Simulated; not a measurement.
# Relaxation around S on the O site in In₂O₃

S on the O site in In₂O₃, a crystal with space group R3̄c: charge state −1, in a supercell of 80 atoms whose total spin moment was set to 1 μB. The atoms were relaxed with r²SCAN.

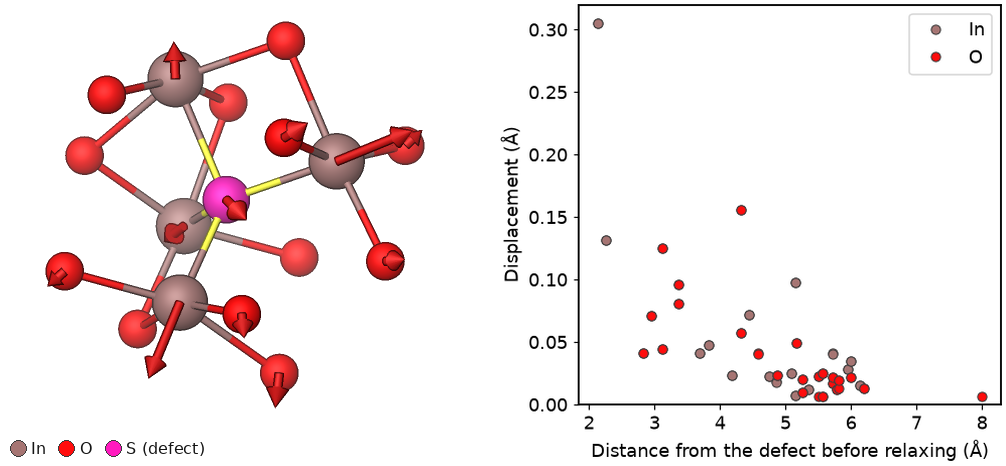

Left: the surroundings of the defect before relaxing, with arrows 5 times as long as the displacements. Right: how far each other atom moves.

The nearest neighbours of the S atom are four In. Their distance from it grows from 2.19 to 2.42 Å on average. S itself leaves the site's centre by 0.14 Å. The largest displacement of another atom is 0.30 Å; beyond 5.5 Å, half the shortest distance between a defect and its periodic image, no atom moves by more than 0.05 Å.

Measured cost: 3.7 min on 8 threads of AMD EPYC 7R32 (Zen 2), shared host (relaxation of atoms, r2SCAN, spin-polarised, In32SO47, 80 atoms, charge -1, k-mesh 1×1×1, cutoff 500 eV).
